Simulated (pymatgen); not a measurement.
# X-ray and neutron powder patterns of CrCl₃

CrCl₃ (space group R3̄, No. 148), with a = 5.996 Å and c = 17.885 Å (computed by DFT). The two patterns below are simulations from the same structure, for Mo Kα₁ radiation (0.7093 Å) and neutrons of 1 Å (without magnetic scattering). The axis Q = 4π sin θ/λ doesn’t depend on the wavelength, so lines of the same planes stand at the same place.

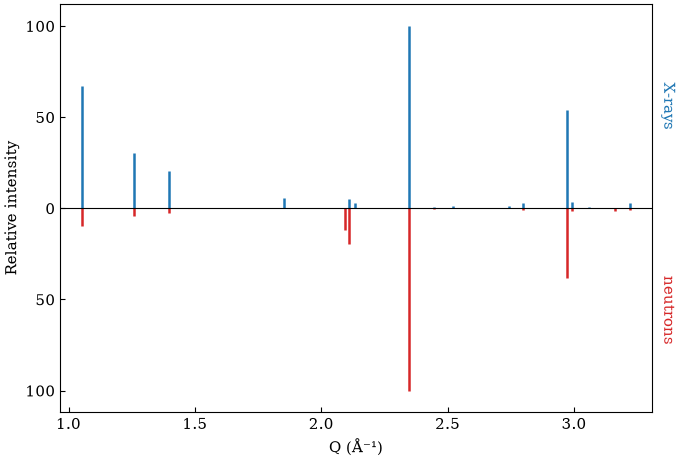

(21̄3), at d = 2.678 Å, is the strongest line with both in the range shown. (003) goes from 67 % with X-rays to 10 % with neutrons. X-rays scatter from electrons, so Cr with 24 of them outweighs Cl with 17, and the atoms' scattering falls off towards high Q. Neutrons scatter from nuclei, without such a fall-off, and with scattering lengths that have nothing to do with the number of electrons: 3.6 fm for Cr and 9.6 fm for Cl. The X-ray pattern was computed with B factors of 1.0 to 1.3 Å², the neutron pattern with the atoms at rest. Both patterns are scaled to their strongest line in the range shown; lines under about 0.5 % are missing.

Run times and hardware (pymatgen, CrCl3), all on 1 thread of Arm Neoverse V2, shared host:

| run | wall time |
| --- | --- |
| X-ray powder pattern | 1.2 s |
| neutron powder pattern | 1.2 s |
